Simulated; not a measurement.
# CoH: biaxial against axial strain

This session takes CoH and sets out to map the energy over biaxial and axial strain.

Program: an electronic-structure code. Level of theory: DFT PBE, scalar-relativistic, plane waves, PAW. These are calculated values, not measurements.

### 1 The structure to begin with

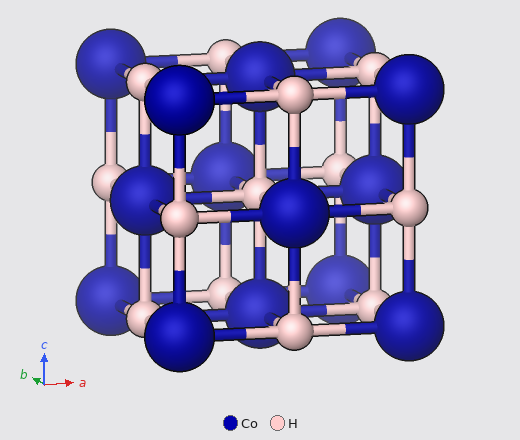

The starting structure, seen slightly off an axis (cobalt blue, hydrogen pink). Atoms on the faces are drawn again on the opposite ones. The cell drawn here is the conventional one.

Structure file:

```cif
data_structure
_symmetry_space_group_name_H-M 'P 1'
_symmetry_Int_Tables_number 1
_cell_length_a 2.6063
_cell_length_b 2.6063
_cell_length_c 2.6063
_cell_angle_alpha 60.000
_cell_angle_beta 60.000
_cell_angle_gamma 60.000
_cell_volume 12.52
loop_
_atom_site_label
_atom_site_type_symbol
_atom_site_fract_x
_atom_site_fract_y
_atom_site_fract_z
_atom_site_occupancy
Co1 Co 0.00000 0.00000 0.00000 1
H1 H 0.50000 0.50000 0.50000 1
```

The structure comes from the Materials Project (structure only).

### 2 Quick check of gap, pressure and forces

input.yaml reads:

```yaml
crystal:
  lattice:
    - [0.0, 1.84296171, 1.84296171]
    - [1.84296171, 0.0, 1.84296171]
    - [1.84296171, 1.84296171, 0.0]
  atoms:
    - { symbol: Co, position: [0.0, 0.0, 0.0], spin: 3.0 }
    - { symbol: H, position: [0.5, 0.5, 0.5] }
basis:
  ecutwfc: 420
kpoints:
  mp_grid: { grid: [8, 8, 8] }
hamiltonian:
  xc: pbe
scf:
  occupations: { method: gaussian, width: 0.1 }
  lower_state_search: "off"
output:
  forces: true
  stress: true
  eigenvalues: true
  populations: true
magnetization:
  spin_polarized: true
```

The log of the run, shortened:

```text
Warning: RAYON_NUM_THREADS=1 ignored (pool sized by the plan → 1); use --threads N
[...]
Pseudopotentials: kind: paw
Pseudopotential: Co, paw, valence charge 17, recommended cutoff 420 eV (normal), Co.paw
Pseudopotential: H, paw, valence charge 1, recommended cutoff 420 eV (normal), H.paw
Functional definition: PBE
[...]
Crystal: 2 atoms, lattice volume = 12.519 Å³
Basis set: ecut = 420 eV, 259 PW (Γ), exchange–correlation on 36×36×36 points (8 copies of the dense FFT grid, shifted against one another)
Bands: 15, of which v1, the nominal top of the filled ones, is band 9 counted from 1 (8 counted from 0)
Symmetry: 48 space group operations
Space group: Fm-3m (ITA 225), of the structure as read, at distance tolerance 2.3e-5 Å
Magnetic group: BNS 225.116 (UNI 1618), of the structure as read, at distance tolerance 2.3e-5 Å
k-points: 29 of 512
[...]
Starting moments: Σ|m| = 3 μB on 1 of 2 sites
[...]
SCF iter   1: F=—  HF=-5141.598938 eV  |F-HF|=—  |Δ(HF+E_count)|=         —  Δρ=1.38e-1 (↑1.38e-1 ↓1.13e-1)  dr2=1.55e-1  dr2_m=1.77e0  M=1.693 μB ∫|m|=1.829 μB  β_m=0.30  ethr=8.60e-4  ⟨swp⟩=1.0  Hψ=5229  notcnv=0
[...]
spin-set hold released at iteration 1 (the charge has settled, or the pull on large starting moments outlasts its swing): the magnetisation degrees of freedom join the quasi-Newton model from the next iteration; the mixer history was flushed
[...]
SCF iter   9: F=-5141.953678 eV  HF=-5141.953678 eV  |F-HF|=2.01e-9  |Δ(HF+E_count)|=   1.97e-8  Δρ=7.56e-6 (↑6.30e-6 ↓7.56e-6)  dr2=1.14e-9  dr2_m=4.77e-9  M=1.193 μB ∫|m|=1.327 μB  ethr=5.56e-10  ⟨swp⟩=7.9  Hψ=3698  notcnv=0
[...]
SCF converged after 9 iterations
Magnetization: 1.1934 μB (9.5967 up, 8.4033 down)
Absolute magnetization: 1.3274 μB (∫|ρ↑−ρ↓|, with the PAW one-centre terms)
Spin contamination: 0.0149 ħ² per cell (⟨S²⟩ above its minimum at these occupations)
Per-site moments (μB) at R_I (Å): [(1.1853538255037015, 0.760221705375), (-0.022111692132158228, 0.760221705375)]
Free energy (F): -5141.953678 eV
[...]
E sigma→0 (E₀):  -5141.950628 eV
Entropy (-TS):   -0.006099 eV (-3.049 meV/atom)
Fermi energy:    17.874456 eV
[...]
--- Forces (eV/Å), atoms counted from 1 ---
  atom   1  Co    -0.00000000     0.00000000     0.00000000
  atom   2  H      0.00000000    -0.00000000    -0.00000000
[...]
--- Stress (GPa, compression-positive) ---
        3.317537       0.000000      -0.000000
       -0.000000       3.317537      -0.000000
       -0.000000       0.000000       3.317537
  P = ⅓ Tr σ = 3.3175 GPa (33.175 kbar)
--- Band table (eV; the first three rows and the last of 58) ---
  k-point 0 ↑: bands = ["-78.0344", "-41.2156", "-41.2156", "-41.2156", "5.2104", "15.0952", "15.0952", "15.0952", "16.2236", "16.2236", "32.4680", "38.2695", "38.7575", "38.7575", "38.7575"]
[...]
--- Löwdin populations: 2 sites ---
  site symbol       q [e]    m [muB]
     0     Co     16.6122     1.2412
     1      H      1.1927    -0.0052
  spilling = 0.010836 (of n_electrons = 18.000000)
```

It took 2.1 s on 1 thread of an Arm CPU, shared host; peak memory 0.25 GiB.

Site by site:

| atom | moment in the atom's sphere (μB) | Löwdin electrons |
| --- | --- | --- |
| Co1 | 1.19 | 16.61 |
| H2 | -0.02 | 1.19 |

The Löwdin counts miss 0.20 of the 18 electrons, which the atomic orbitals do not span, so they are no charges.

The cell is taken as given, not relaxed at this level.

### 3 The reference: the undisturbed cell on the scan's mesh

input.yaml reads:

```yaml
crystal:
  lattice:
    - [0.0, 1.84296171, 1.84296171]
    - [1.84296171, 0.0, 1.84296171]
    - [1.84296171, 1.84296171, 0.0]
  atoms:
    - { symbol: Co, position: [0.0, 0.0, 0.0], spin: 1.3 }
    - { symbol: H, position: [0.5, 0.5, 0.5] }
basis:
  ecutwfc: 420
kpoints:
  mp_grid: { grid: [22, 22, 22] }
hamiltonian:
  xc: pbe
scf:
  occupations: { method: gaussian, width: 0.15 }
output:
  forces: true
  stress: true
  eigenvalues: true
  populations: true
magnetization:
  spin_polarized: true
```

The log of the run, shortened:

```text
Warning: RAYON_NUM_THREADS=1 ignored (pool sized by the plan → 1); use --threads N
[...]
[... 4 set-up lines as earlier in the session ...]
[...]
Crystal: 2 atoms, lattice volume = 12.519 Å³
Basis set: ecut = 420 eV, 259 PW (Γ), exchange–correlation on 36×36×36 points (8 copies of the dense FFT grid, shifted against one another)
Bands: 14, of which v1, the nominal top of the filled ones, is band 9 counted from 1 (8 counted from 0)
[... 2 set-up lines as earlier in the session ...]
Magnetic group: BNS 225.116 (UNI 1618), of the structure as read, at distance tolerance 2.3e-5 Å
k-points: 328 of 10648
[...]
Starting moments: Σ|m| = 1.3 μB on 1 of 2 sites
[...]
Per-site moments (μB) at R_I (Å): [(1.1694796331296264, 0.760221705375), (-0.02137597466756389, 0.760221705375)]
Free energy (F): -5141.961649 eV
[...]
E sigma→0 (E₀):  -5141.954780 eV
Entropy (-TS):   -0.013737 eV (-6.869 meV/atom)
Fermi energy:    17.800751 eV
[...]
--- Forces (eV/Å), atoms counted from 1 ---
  atom   1  Co    -0.00000000     0.00000000    -0.00000000
  atom   2  H      0.00000000    -0.00000000    -0.00000000
[...]
--- Stress (GPa, compression-positive) ---
        2.870357       0.000000      -0.000000
        0.000000       2.870357      -0.000000
       -0.000000      -0.000000       2.870357
  P = ⅓ Tr σ = 2.8704 GPa (28.704 kbar)
--- Band table (eV; the first three rows and the last of 656) ---
  k-point 0 ↑: bands = ["-78.0426", "-41.2230", "-41.2230", "-41.2230", "5.2090", "15.1014", "15.1014", "15.1014", "16.2003", "16.2003", "32.4675", "38.2741", "38.7527", "38.7527"]
[...]
--- Löwdin populations: 2 sites ---
  site symbol       q [e]    m [muB]
     0     Co     16.6080     1.2239
     1      H      1.1926    -0.0043
  spilling = 0.011078 (of n_electrons = 18.000000)
```

Wall time 18 s (1 thread of an Arm CPU, shared host); peak memory 0.37 GiB.

Site by site:

| atom | moment in the atom's sphere (μB) | Löwdin electrons |
| --- | --- | --- |
| Co1 | 1.17 | 16.61 |
| H2 | -0.02 | 1.19 |

The Löwdin counts miss 0.20 of the 18 electrons, which the atomic orbitals do not span, so they are no charges.

Reference values: F = -5141.9616 eV; pressure 2.87 GPa; largest force 0.000 eV/Å; gap on the mesh none (metal).

### 4 Next: biaxial against axial strain

The cell is strained by p along both x and y and by q along z, with fractional coordinates fixed.

### 5 Point p = -0.050, q = -0.050

input.yaml, as its differences from that of step 3:

```diff
@@ -2,5 +2,5 @@
   lattice:
-    - [0.0, 1.84296171, 1.84296171]
-    - [1.84296171, 0.0, 1.84296171]
-    - [1.84296171, 1.84296171, 0.0]
+    - [0.0, 1.7508136245, 1.7508136245]
+    - [1.7508136245, 0.0, 1.7508136245]
+    - [1.7508136245, 1.7508136245, 0.0]
   atoms:
```

The log of the run, shortened:

```text
Warning: RAYON_NUM_THREADS=1 ignored (pool sized by the plan → 1); use --threads N
[...]
[... 4 set-up lines as earlier in the session ...]
[...]
Crystal: 2 atoms, lattice volume = 10.734 Å³
Basis set: ecut = 420 eV, 181 PW (Γ), exchange–correlation on 36×36×36 points (8 copies of the dense FFT grid, shifted against one another)
Bands: 14, of which v1, the nominal top of the filled ones, is band 9 counted from 1 (8 counted from 0)
[... 1 set-up line as earlier in the session ...]
Space group: Fm-3m (ITA 225), of the structure as read, at distance tolerance 2.2e-5 Å
Magnetic group: BNS 225.116 (UNI 1618), of the structure as read, at distance tolerance 2.2e-5 Å
k-points: 328 of 10648
[...]
Starting moments: Σ|m| = 1.3 μB on 1 of 2 sites
[...]
Per-site moments (μB) at R_I (Å): [(0.9787550648320622, 0.72221062010625), (-0.01726719069561999, 0.72221062010625)]
Free energy (F): -5141.695866 eV
[...]
E sigma→0 (E₀):  -5141.689608 eV
Entropy (-TS):   -0.012517 eV (-6.258 meV/atom)
Fermi energy:    21.348641 eV
[...]
--- Forces (eV/Å), atoms counted from 1 ---
  atom   1  Co    -0.00000000     0.00000000    -0.00000000
  atom   2  H      0.00000000    -0.00000000     0.00000000
[...]
--- Stress (GPa, compression-positive) ---
       51.162652       0.000000       0.000000
        0.000000      51.162652      -0.000000
        0.000000      -0.000000      51.162652
  P = ⅓ Tr σ = 51.1627 GPa (511.627 kbar)
--- Band table (eV; the first three rows and the last of 656) ---
  k-point 0 ↑: bands = ["-74.5845", "-37.6924", "-37.6924", "-37.6924", "7.3714", "18.3583", "18.3583", "18.3583", "19.7242", "19.7242", "37.9390", "42.8431", "44.1404", "44.1404"]
[...]
--- Löwdin populations: 2 sites ---
  site symbol       q [e]    m [muB]
     0     Co     16.6414     1.0444
     1      H      1.1647    -0.0059
  spilling = 0.010770 (of n_electrons = 18.000000)
```

It took 17 s on 1 thread of an Arm CPU, shared host; peak memory 0.36 GiB.

Per atom:

| atom | moment in the atom's sphere (μB) | Löwdin electrons |
| --- | --- | --- |
| Co1 | 0.98 | 16.64 |
| H2 | -0.02 | 1.16 |

The Löwdin counts miss 0.19 of the 18 electrons, which the atomic orbitals do not span, so they are no charges.

### 6 p = -0.050, q = 0.000

input.yaml, as its differences from that of step 5:

```diff
@@ -2,4 +2,4 @@
   lattice:
-    - [0.0, 1.7508136245, 1.7508136245]
-    - [1.7508136245, 0.0, 1.7508136245]
+    - [0.0, 1.7508136245, 1.84296171]
+    - [1.7508136245, 0.0, 1.84296171]
     - [1.7508136245, 1.7508136245, 0.0]
```

The log of the run, shortened:

```text
Warning: RAYON_NUM_THREADS=1 ignored (pool sized by the plan → 1); use --threads N
[...]
[... 4 set-up lines as earlier in the session ...]
[...]
Crystal: 2 atoms, lattice volume = 11.299 Å³
Basis set: ecut = 420 eV, 215 PW (Γ), exchange–correlation on 36×36×36 points (8 copies of the dense FFT grid, shifted against one another)
Bands: 14, of which v1, the nominal top of the filled ones, is band 9 counted from 1 (8 counted from 0)
Symmetry: 16 space group operations
Space group: I4/mmm (ITA 139), of the structure as read, at distance tolerance 2.2e-5 Å
Magnetic group: BNS 139.531 (UNI 1191), of the structure as read, at distance tolerance 2.2e-5 Å
k-points: 834 of 10648
[...]
Starting moments: Σ|m| = 1.3 μB on 1 of 2 sites
[...]
Per-site moments (μB) at R_I (Å): [(1.0264463424583077, 0.72221062010625), (-0.017727993816670336, 0.72221062010625)]
Free energy (F): -5141.819602 eV
[...]
E sigma→0 (E₀):  -5141.813002 eV
Entropy (-TS):   -0.013200 eV (-6.600 meV/atom)
Fermi energy:    20.102528 eV
[...]
--- Forces (eV/Å), atoms counted from 1 ---
  atom   1  Co    -0.00000000     0.00000000    -0.00000000
  atom   2  H      0.00000000     0.00000000    -0.00000000
[...]
--- Stress (GPa, compression-positive) ---
       38.016052       0.000000       0.000000
        0.000000      38.016052       0.000000
        0.000000       0.000000      20.895753
  P = ⅓ Tr σ = 32.3093 GPa (323.093 kbar)
--- Band table (eV; the first three rows and the last of 1668) ---
  k-point 0 ↑: bands = ["-75.7829", "-38.9520", "-38.9034", "-38.9034", "6.6008", "17.0099", "17.3467", "17.3467", "18.2818", "18.6799", "36.0453", "41.3124", "41.8858", "42.4952"]
[...]
--- Löwdin populations: 2 sites ---
  site symbol       q [e]    m [muB]
     0     Co     16.6312     1.0977
     1      H      1.1740    -0.0054
  spilling = 0.010826 (of n_electrons = 18.000000)
```

Wall time 48 s (1 thread of an Arm CPU, shared host); peak memory 0.51 GiB.

### 7 p = -0.050, q = 0.050

input.yaml, as its differences from that of step 6:

```diff
@@ -2,4 +2,4 @@
   lattice:
-    - [0.0, 1.7508136245, 1.84296171]
-    - [1.7508136245, 0.0, 1.84296171]
+    - [0.0, 1.7508136245, 1.9351097955]
+    - [1.7508136245, 0.0, 1.9351097955]
     - [1.7508136245, 1.7508136245, 0.0]
```

The log of the run, shortened:

```text
[...]
the search or the solves at the SCF's close seem to have found levels that the self-consistency loop had missed (the run counts 2). By its estimate they hold under 1e-12 electrons; where the run keeps them, the occupations were computed again with them
SCF converged after 10 iterations
Magnetization: 1.1149 μB (9.5575 up, 8.4425 down)
Absolute magnetization: 1.2275 μB (∫|ρ↑−ρ↓|, with the PAW one-centre terms)
Spin contamination: 0.0117 ħ² per cell (⟨S²⟩ above its minimum at these occupations)
Per-site moments (μB) at R_I (Å): [(1.0767471219943687, 0.72221062010625), (-0.017650871039680313, 0.72221062010625)]
Free energy (F): -5141.854871 eV
[...]
E sigma→0 (E₀):  -5141.847967 eV
Entropy (-TS):   -0.013807 eV (-6.903 meV/atom)
Fermi energy:    18.960493 eV
[...]
--- Forces (eV/Å), atoms counted from 1 ---
  atom   1  Co    -0.00000000     0.00000000    -0.00000000
  atom   2  H      0.00000000     0.00000000    -0.00000000
[...]
--- Stress (GPa, compression-positive) ---
       28.324335       0.000000       0.000000
        0.000000      28.324335       0.000000
        0.000000       0.000000       0.550464
  P = ⅓ Tr σ = 19.0664 GPa (190.664 kbar)
--- Band table (eV; the first three rows and the last of 1668) ---
  k-point 0 ↑: bands = ["-76.8869", "-40.1090", "-40.0139", "-40.0139", "5.9044", "15.7902", "16.4152", "16.4152", "16.9302", "17.6941", "34.2981", "39.9051", "39.9878", "40.9395"]
[...]
--- Löwdin populations: 2 sites ---
  site symbol       q [e]    m [muB]
     0     Co     16.6213     1.1556
     1      H      1.1829    -0.0049
  spilling = 0.010874 (of n_electrons = 18.000000)
```

Run time: 49 s. Hardware: 1 thread of an Arm CPU, shared host; peak memory 0.5 GiB.

### 8 p = 0.000, q = -0.050

input.yaml, as its differences from that of step 7:

```diff
@@ -2,5 +2,5 @@
   lattice:
-    - [0.0, 1.7508136245, 1.9351097955]
-    - [1.7508136245, 0.0, 1.9351097955]
-    - [1.7508136245, 1.7508136245, 0.0]
+    - [0.0, 1.84296171, 1.7508136245]
+    - [1.84296171, 0.0, 1.7508136245]
+    - [1.84296171, 1.84296171, 0.0]
   atoms:
```

The log of the run, shortened:

```text
[...]
the search or the solves at the SCF's close seem to have found levels that the self-consistency loop had missed (the run counts 2). By its estimate they hold under 1e-12 electrons; where the run keeps them, the occupations were computed again with them
SCF converged after 10 iterations
Magnetization: 1.1154 μB (9.5577 up, 8.4423 down)
Absolute magnetization: 1.2350 μB (∫|ρ↑−ρ↓|, with the PAW one-centre terms)
Spin contamination: 0.0127 ħ² per cell (⟨S²⟩ above its minimum at these occupations)
Per-site moments (μB) at R_I (Å): [(1.0819799867238196, 0.72221062010625), (-0.018547099436887413, 0.72221062010625)]
Free energy (F): -5141.908973 eV
[...]
E sigma→0 (E₀):  -5141.902295 eV
Entropy (-TS):   -0.013357 eV (-6.678 meV/atom)
Fermi energy:    18.918517 eV
[...]
--- Forces (eV/Å), atoms counted from 1 ---
  atom   1  Co    -0.00000000     0.00000000     0.00000000
  atom   2  H      0.00000000     0.00000000     0.00000000
[...]
--- Stress (GPa, compression-positive) ---
       11.688156       0.000000       0.000000
        0.000000      11.688156      -0.000000
        0.000000       0.000000      25.523018
  P = ⅓ Tr σ = 16.2998 GPa (162.998 kbar)
--- Band table (eV; the first three rows and the last of 1668) ---
  k-point 0 ↑: bands = ["-76.9372", "-40.1159", "-40.1159", "-40.0616", "5.8809", "16.0541", "16.0541", "16.3339", "17.1479", "17.4628", "34.2275", "39.7894", "40.3325", "40.3325"]
[...]
--- Löwdin populations: 2 sites ---
  site symbol       q [e]    m [muB]
     0     Co     16.6197     1.1589
     1      H      1.1831    -0.0050
  spilling = 0.010955 (of n_electrons = 18.000000)
```

Run time: 50 s. Hardware: 1 thread of an Arm CPU, shared host; peak memory 0.51 GiB.

### 9 Point p = 0.000, q = 0.050

input.yaml, as its differences from that of step 8:

```diff
@@ -2,4 +2,4 @@
   lattice:
-    - [0.0, 1.84296171, 1.7508136245]
-    - [1.84296171, 0.0, 1.7508136245]
+    - [0.0, 1.84296171, 1.9351097955]
+    - [1.84296171, 0.0, 1.9351097955]
     - [1.84296171, 1.84296171, 0.0]
```

The log of the run, shortened:

```text
Warning: RAYON_NUM_THREADS=1 ignored (pool sized by the plan → 1); use --threads N
[...]
[... 4 set-up lines as earlier in the session ...]
[...]
Crystal: 2 atoms, lattice volume = 13.145 Å³
Basis set: ecut = 420 eV, 267 PW (Γ), exchange–correlation on 36×36×36 points (8 copies of the dense FFT grid, shifted against one another)
Bands: 14, of which v1, the nominal top of the filled ones, is band 9 counted from 1 (8 counted from 0)
[... 1 set-up line as earlier in the session ...]
Space group: I4/mmm (ITA 139), of the structure as read, at distance tolerance 2.4e-5 Å
Magnetic group: BNS 139.531 (UNI 1191), of the structure as read, at distance tolerance 2.4e-5 Å
k-points: 834 of 10648
[...]
Starting moments: Σ|m| = 1.3 μB on 1 of 2 sites
[...]
Per-site moments (μB) at R_I (Å): [(1.2268241842456125, 0.760221705375), (-0.02126076689204776, 0.760221705375)]
Free energy (F): -5141.941282 eV
[...]
E sigma→0 (E₀):  -5141.934024 eV
Entropy (-TS):   -0.014516 eV (-7.258 meV/atom)
Fermi energy:    16.775789 eV
[...]
--- Forces (eV/Å), atoms counted from 1 ---
  atom   1  Co    -0.00000000    -0.00000000     0.00000000
  atom   2  H      0.00000000     0.00000000     0.00000000
[...]
--- Stress (GPa, compression-positive) ---
       -3.338272       0.000000       0.000000
        0.000000      -3.338272       0.000000
        0.000000       0.000000     -12.130964
  P = ⅓ Tr σ = -6.2692 GPa (-62.692 kbar)
--- Band table (eV; the first three rows and the last of 1668) ---
  k-point 0 ↑: bands = ["-79.0535", "-42.2860", "-42.2315", "-42.2315", "4.6013", "13.9899", "14.2313", "14.2313", "15.0068", "15.3137", "30.8644", "36.9608", "36.9772", "37.2616"]
[...]
--- Löwdin populations: 2 sites ---
  site symbol       q [e]    m [muB]
     0     Co     16.5973     1.2864
     1      H      1.2020    -0.0031
  spilling = 0.011148 (of n_electrons = 18.000000)
```

It took 52 s on 1 thread of an Arm CPU, shared host; peak memory 0.52 GiB.

[end of part 1 of 2]
